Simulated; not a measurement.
# GaH6NSi2: one molecule under many settings, part 2 of 2

Gaussian basis; the settings change from run to run. The steps go on from the part before.

## 7. wPBEh/STO-3G

Options: charge +1, multiplicity 2, atoms shaken by 0.15 Å, finite nuclei, the search for lower states set to off.

Input file in.yaml:

```yaml
crystal:
  periodic: [false, false, false]
  atoms:
    - {symbol: N, position_ang: [-0.327196, 0.875604, -1.155963]}
    - {symbol: Si, position_ang: [-0.644310, 0.778104, 0.746502]}
    - {symbol: Si, position_ang: [0.499220, -1.097956, 1.010810]}
    - {symbol: Ga, position_ang: [0.798096, -0.651662, -1.231004]}
    - {symbol: H, position_ang: [-0.568383, 1.315461, -1.798506]}
    - {symbol: H, position_ang: [-2.271135, 0.990457, 0.851069]}
    - {symbol: H, position_ang: [0.156052, 2.146074, 0.959334]}
    - {symbol: H, position_ang: [-0.087597, -2.276456, 1.502240]}
    - {symbol: H, position_ang: [1.543747, -0.946452, 1.987783]}
    - {symbol: H, position_ang: [1.481772, -1.232917, -2.534254]}
basis:
  gaussian: {orbitals: STO-3G, nuclear_model: gaussian}
total_charge: 1
magnetization: {spin_polarized: true, initial_magnetization: 1}
hamiltonian: {xc: {name: wPBEh}}
scf: {lower_state_search: off}
```

Run with:

```bash
$ dft run in.yaml --threads 4 --pin off --events-out ev --progress --plain --max-ram 10444MiB
```

The log of the run, cut to the lines that bear on the results:

```text
Functional definition: wPBEh
  name "wPBEh"
  cite "Heyd, Scuseria & Ernzerhof, J. Chem. Phys. 118, 8207 (2003) doi:10.1063/1.1564060"
  cite "Krukau, Vydrov, Izmaylov & Scuseria, J. Chem. Phys. 125, 224106 (2006) doi:10.1063/1.2404663"
  cite "Heyd & Scuseria, J. Chem. Phys. 120, 7274 (2004) doi:10.1063/1.1668634"
  cite "Ernzerhof & Perdew, J. Chem. Phys. 109, 3313 (1998) doi:10.1063/1.476928"
  cite "Perdew, Burke & Ernzerhof, Phys. Rev. Lett. 77, 3865 (1996) doi:10.1103/PhysRevLett.77.3865"
  parent pbe
[...]
524 factors; integrals over basis functions are off by at most 6.1e-5 eV
77 factors; integrals over basis functions are off by at most 2.0e-7 eV
[...]
mean field -68883.51815621 eV, -2531.4226013152 hartree, gradient 2.4e-6 eV, S^2 0.754909; 0 other end points of the search recorded, 0 dependent functions left out
reference -68883.51818185 eV, -2531.4226022573 hartree; 36, 35 occupied and 11, 12 virtual orbitals, 524 factors
Total energy: -68883.51818185 eV, -2531.4226022573 hartree
Checks for a lower state left out: stability, starts, cluster_reference, orbital_swaps, neighbouring_geometries, increment
```

Run time: 2.1 s. Hardware: 4 threads of Arm Neoverse V1, shared host.

⟨S²⟩ 0.755.

## 8. wB97/aug-cc-pVDZ

Set apart from the defaults: charge -1, multiplicity 2, atoms shaken by 0.08 Å, the search for lower states set to light.

Input file in.yaml:

```yaml
crystal:
  periodic: [false, false, false]
  atoms:
    - {symbol: N, position_ang: [-0.312615, 0.841645, -1.005162]}
    - {symbol: Si, position_ang: [-0.606415, 0.958713, 0.562589]}
    - {symbol: Si, position_ang: [0.459022, -1.041335, 1.021371]}
    - {symbol: Ga, position_ang: [0.583210, -0.743722, -1.324329]}
    - {symbol: H, position_ang: [-0.506691, 1.519159, -1.840212]}
    - {symbol: H, position_ang: [-1.991914, 0.997725, 0.794243]}
    - {symbol: H, position_ang: [-0.169794, 2.088671, 1.170101]}
    - {symbol: H, position_ang: [-0.535106, -2.133358, 1.632198]}
    - {symbol: H, position_ang: [1.601476, -1.008137, 2.063727]}
    - {symbol: H, position_ang: [1.312807, -1.383606, -2.661595]}
basis:
  gaussian: {orbitals: aug-cc-pVDZ}
total_charge: -1
magnetization: {spin_polarized: true, initial_magnetization: 1}
hamiltonian: {xc: {name: wB97}}
scf: {lower_state_search: light}
output: {forces: true}
```

Launched as before.

The log of the run, cut to the lines that bear on the results:

```text
Functional definition: wB97
  name "wB97"
  cite "Chai & Head-Gordon, J. Chem. Phys. 128, 084106 (2008) doi:10.1063/1.2834918"
  cite "Becke, J. Chem. Phys. 107, 8554 (1997) doi:10.1063/1.475007"
[...]
  # The coefficients of nought are those of the uniform gas.
[...]
      + integral(e_c_pw_opposite_spin*poly(b97_u_opposite, 1, cos1, cos2, cos3, cos4))
1714 factors; their error is unknown
830 factors; integrals over basis functions are off by at most 9.0e-6 eV
[...]
mean field -69722.68539676 eV, -2562.2614285976 hartree, gradient 3.4e-5 eV, S^2 0.753651; 6 other end points of the search recorded, 0 dependent functions left out
[...]
reference -69722.68538262 eV, -2562.2614280778 hartree; 37, 36 occupied and 130, 131 virtual orbitals, 1714 factors
Total energy: -69722.68538262 eV, -2562.2614280778 hartree
Atom 0 at    -0.312615     0.841645    -1.005162 Å, force     0.353693     2.862648    -8.198625 eV/Å
Atom 1 at    -0.606415     0.958713     0.562589 Å, force    -0.613505    -2.089546     2.958912 eV/Å
Atom 2 at     0.459022    -1.041335     1.021371 Å, force    -0.127330    -1.291770     0.904422 eV/Å
Atom 3 at     0.583210    -0.743722    -1.324329 Å, force     1.035480    -2.464697    -0.828487 eV/Å
Atom 4 at    -0.506691     1.519159    -1.840212 Å, force     0.297954    -1.601660     2.547043 eV/Å
Atom 5 at    -1.991914     0.997725     0.794243 Å, force    -2.403770    -0.003640     0.703295 eV/Å
Atom 6 at    -0.169794     2.088671     1.170101 Å, force     1.388874     3.127287     1.739160 eV/Å
Atom 7 at    -0.535106    -2.133358     1.632198 Å, force     0.771858     0.716717    -0.342307 eV/Å
Atom 8 at     1.601476    -1.008137     2.063727 Å, force    -0.335661     0.013367    -0.222165 eV/Å
Atom 9 at     1.312807    -1.383606    -2.661595 Å, force    -0.367593     0.731295     0.738753 eV/Å
Dipole moment:    -0.096166     0.593690    -0.039529 e Å
```

It took 27 s on 4 threads of Arm Neoverse V1, shared host; peak memory 0.78 GiB.

Largest force 8.691 eV/Å, ⟨S²⟩ 0.754.

## 9. RPBE/aug-cc-pVTZ

This run has a grid of angular degree 23, D3(BJ) with three-body dispersion, relativity set to none.

Input file in.yaml:

```yaml
crystal:
  periodic: [false, false, false]
  atoms:
    - {symbol: N, position_ang: [-0.218089, 0.803883, -1.131416]}
    - {symbol: Si, position_ang: [-0.669335, 0.944365, 0.542488]}
    - {symbol: Si, position_ang: [0.400947, -1.087886, 1.044322]}
    - {symbol: Ga, position_ang: [0.745046, -0.775690, -1.319800]}
    - {symbol: H, position_ang: [-0.456077, 1.481665, -1.841131]}
    - {symbol: H, position_ang: [-2.145268, 0.976826, 0.765115]}
    - {symbol: H, position_ang: [-0.112981, 2.156302, 1.213827]}
    - {symbol: H, position_ang: [-0.465445, -2.218214, 1.476396]}
    - {symbol: H, position_ang: [1.590981, -1.023826, 1.935755]}
    - {symbol: H, position_ang: [1.330212, -1.257425, -2.685546]}
basis:
  gaussian: {orbitals: aug-cc-pVTZ, final_grid: {core_spheres: 8, valence_spheres: 7, degree: 23}}
hamiltonian: {xc: {name: RPBE}, dispersion: d3bjatm, pseudopotentials: {relativity: none}}
```

Launched as before.

The log of the run:

```text
Functional definition: RPBE
  name "RPBE"
  cite "Hammer, Hansen & Nørskov, Phys. Rev. B 59, 7413 (1999) doi:10.1103/PhysRevB.59.7413"
  cite "Perdew, Burke & Ernzerhof, Phys. Rev. Lett. 77, 3865 (1996) doi:10.1103/PhysRevLett.77.3865"
  parameter kappa = 0.804
  parameter beta = 0.06672455060314922
  exchange = rpbe_x(kappa = kappa, mu = beta*pi^2/3)
  correlation = pbe_c(beta = beta)
1694 factors; their error is unknown
mean field evaluation 1: about -69705.6997 eV, gradient 8.6e1 eV
mean field evaluation 2: about -69613.0896 eV, gradient 1.7e2 eV
mean field evaluation 4: about -69719.2845 eV, gradient 1.9e1 eV
mean field evaluation 8: about -69720.2475 eV, gradient 1.1e-1 eV
mean field evaluation 16: about -69720.2140 eV, gradient 4.4e-4 eV
mean field -69720.21400900 eV, -2562.1706067723 hartree, gradient 2.5e-5 eV, S^2 0.000000; 0 other end points of the search recorded, 0 dependent functions left out
reference -69720.21409728 eV, -2562.1706100164 hartree; 36, 36 occupied and 307, 307 virtual orbitals, 1694 factors
Total energy: -69722.10497919 eV, -2562.2400986451 hartree
```

Run time: 4.4 s. Hardware: 4 threads of Arm Neoverse V1, shared host; peak memory 0.65 GiB.

## 10. SPW92/cc-pVTZ-DK

Options: a grid of angular degree 11, a point charge of 2.00 e beside it.

in.yaml, as its differences from that of step 9:

```diff
@@ -14,3 +14,3 @@
 basis:
-  gaussian: {orbitals: aug-cc-pVTZ, final_grid: {core_spheres: 8, valence_spheres: 7, degree: 23}}
-hamiltonian: {xc: {name: RPBE}, dispersion: d3bjatm, pseudopotentials: {relativity: none}}
+  gaussian: {orbitals: cc-pVTZ-DK, final_grid: {core_spheres: 5, valence_spheres: 4, degree: 11}, point_charges: [{charge: 2.00, position_ang: [4.357, -0.959, -0.795]}]}
+hamiltonian: {xc: {name: SPW92}}
```

Same command.

The log of the run:

```text
Functional definition: SPW92
  name "SPW92"
  cite "Dirac, Proc. Camb. Phil. Soc. 26, 376 (1930) doi:10.1017/S0305004100016108"
  cite "Slater, Phys. Rev. 81, 385 (1951) doi:10.1103/PhysRev.81.385"
  cite "Perdew & Wang, Phys. Rev. B 45, 13244 (1992) doi:10.1103/PhysRevB.45.13244"
  exchange = slater_x
  correlation = pw_c
1446 factors; their error is unknown
mean field evaluation 1: about -70100.4226 eV, gradient 8.3e1 eV
mean field evaluation 2: about -70018.3310 eV, gradient 1.6e2 eV
mean field evaluation 4: about -70111.6257 eV, gradient 2.4e1 eV
mean field evaluation 8: about -70113.6234 eV, gradient 1.2e0 eV
mean field evaluation 16: about -70113.5556 eV, gradient 1.2e-3 eV
mean field evaluation 32: about -70112.6547 eV, gradient 4.1e0 eV
mean field -70113.55562346 eV, -2576.6256444874 hartree, gradient 4.2e-5 eV, S^2 0.000000; 2 other end points of the search recorded, 0 dependent functions left out
reference -70113.55566366 eV, -2576.6256459645 hartree; 36, 36 occupied and 189, 189 virtual orbitals, 1446 factors
Total energy: -70113.55566366 eV, -2576.6256459645 hartree
Relativity: scalar
```

It took 2.5 s on 4 threads of Arm Neoverse V1, shared host; peak memory 0.33 GiB.

## 11. The runs in one table

| level | charge | multiplicity | geometry | functions | energy (eV) | time |
| --- | --- | --- | --- | --- | --- | --- |
| wB97X-V/def2-mTZVPP | 0 | 1 | relaxed | 144 | -69714.704 | 6.5 s |
| PBE0-DH/aug-pcseg-2 | 0 | 1 | relaxed | 343 | -69704.174 | 49 s |
| B97M-V/def2-TZVPP | 0 | 1 | shaken | 247 | -69707.853 | 11 s |
| B97M-V/def2-mTZVP | -1 | 2 | scaled | 117 | -69707.127 | 12 s |
| SVWN5/x2c-TZVPPall | 0 | 1 | relaxed | 247 | -70112.627 | 18 s |
| wPBEh/STO-3G | 1 | 2 | shaken | 47 | -68883.518 | 2.1 s |
| wB97/aug-cc-pVDZ | -1 | 2 | shaken | 167 | -69722.685 | 27 s |
| RPBE/aug-cc-pVTZ | 0 | 1 | relaxed | 343 | -69722.105 | 4.4 s |
| SPW92/cc-pVTZ-DK | 0 | 1 | relaxed, point charge | 225 | -70113.556 | 2.5 s |

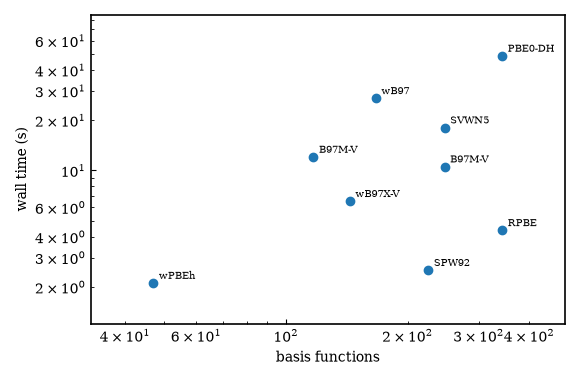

Wall time against the number of basis functions (shared host).

## 12. Outcome

What follows sums up all 2 parts.

| quantity | value |
| --- | --- |
| runs | 9 |
| quickest | wPBEh/STO-3G, 2.1 s |
| slowest | PBE0-DH/aug-pcseg-2, 49 s |
| spread of total energies, same state and geometry | 408.5 eV |
| dipole, same state and geometry | 0.95 to 1.04 D |

In words: Run time spans a factor of 23, from wPBEh/STO-3G to PBE0-DH/aug-pcseg-2. The jobs differ in tasks and options as well as level. The totals spread over 408 eV; they can't be compared across methods or bases. Some of these runs are scalar-relativistic and others not, which shifts the totals of all-electron atoms past neon by several eV an atom and more; core potentials, where a basis has them, take the core out of the total altogether. At the PBE0-D4/def2-TZVP geometry and in the same state, the sound runs without point charges leave forces up to 0.75 eV/Å (SVWN5/x2c-TZVPPall).
